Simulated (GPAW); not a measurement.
## CaF2 (Fm-3m): refractive index against wavelength

The refractive index of CaF2 (Fm-3m) below the direct gap (7.53 eV on the mesh) is read from one computed spectrum, n = √(Re ε).

Symmetry: Fm-3m, No. 225, cubic system. Conventional cell: a = 5.462 Å, b = 5.462 Å, c = 5.462 Å, α = 90.00°, β = 90.00°, γ = 90.00°. Around Ca on site a lie 8 F at 2.37 Å. F on site c has 4 Ca at 2.37 Å as nearest neighbours.

Method: GPAW 26.7.0, PBE, RPA, k-mesh 11×11×11, local fields up to 60 eV, Lorentzian half width 0.15 eV.

Launch of the response step: `OMP_NUM_THREADS=1 python df.py`. The run took 61 s, its band step included, on 1 thread of Arm Neoverse V1, on a shared host.

```tsv
wavelength (nm)	photon energy E (eV)	n
532	2.331	1.4899
450	2.755	1.4957
405	3.061	1.5006
365	3.397	1.5068
308	4.025	1.5210
266	4.661	1.5396
248	4.999	?
```

In the single-oscillator model n² − 1 = E₀E_d/(E₀² − E²), so 1/(n² − 1) = E₀/E_d − E²/(E₀E_d) is linear in E².

Working, on the rows shown:

| x = E² (eV²) | y = 1/(n² − 1) |
| --- | --- |
| 5.43137 | 0.819805 |
| 7.59115 | 0.80833 |
| 9.37179 | 0.798849 |
| 11.5384 | 0.787125 |
| 16.2043 | 0.761359 |
| 21.7255 | 0.729731 |

Means: x̄ = 11.977, ȳ = 0.7842. Σ(x − x̄)(y − ȳ) = -1.006, Σ(x − x̄)² = 182. Slope = -1.006 / 182 = -0.005528; intercept = ȳ − slope · x̄ = 0.85041. Turned back into n, the line misses the rows shown by at most 0.00035.

Question: What does the fit predict for the withheld row, and how well does it do?

Answer: At x = 24.994 the line gives y = 0.71225, that is 1.5505. The run gave 1.5517, so the extrapolation is off by 0.0012, 2.0 % of the range in the table.

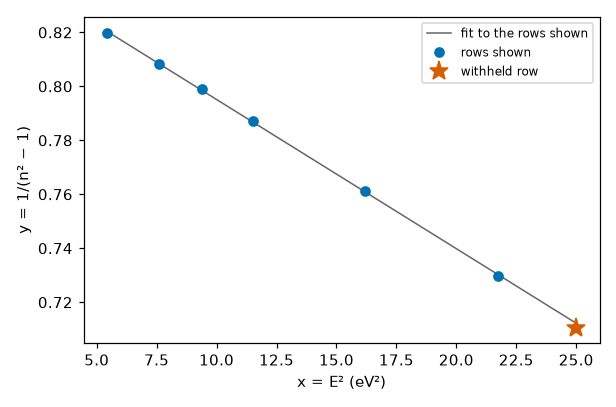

Refitted with all rows, the slope is -0.005593 and the intercept 0.85103. These give E₀ = √(intercept/−slope) = 12.34 eV and E_d = E₀/intercept = 14.5 eV; E₀ is 1.6 times the direct gap. The electronic limit at long wavelengths, without lattice vibrations, is n = √(1 + 1/intercept) = 1.475. Excitons are left out; PBE gaps are as a rule too small. The values come from a sum over the points of one k-mesh and carry its error, which grows as the direct gap shrinks. This version of GPAW has incomplete matrix elements in the optical limit, which can lower ε − 1 by up to a tenth where first-row anions or d states rule.

[Logs are printed without paths, hosts, clocks, repeated set-up lines and the standing remarks that a program may print on its own settings, such as how far it seeks lower states.]
